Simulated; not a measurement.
# Magnetic transition of CdCr₂S₄ from computed couplings

CdCr₂S₄ in the cubic space group Fd3̄m, a = 10.217 Å. Exchange couplings were calculated with the PBE+U functional (a plane-wave cutoff of 420 eV and 6 × 6 × 6 k-points), with U = 3.5 eV on Cr d, in the ferromagnetic state. A classical Heisenberg model with these couplings (pairs out to 7.2 Å, 864 spins in a periodic cell) was then sampled by Monte Carlo. The order parameter is 1 when all spins follow the pattern of the state that the couplings come from.

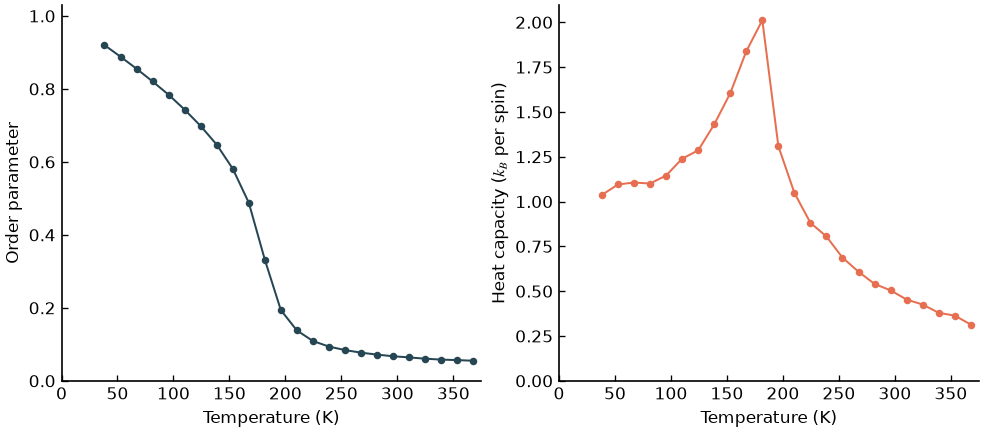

The heat capacity is highest at 182 K, and the order parameter falls through one half at 165 K. Mean-field theory with the same couplings gives 320 K, 76 % more: it leaves out fluctuations, and the small cell moves the peak down by a few per cent too. The measured Curie temperature is about 85 K (arXiv:0907.5087); the peak computed here lies 114 % above it.

Measured cost: 11 min on 8 threads of Arm Neoverse V2, shared host (SCF, exchange couplings and bands, from a saved state, PBE+U, spin-polarised, Cr2CdS4, 14 atoms, k-mesh 6×6×6, cutoff 420 eV). The earlier runs whose files it reads are not counted.
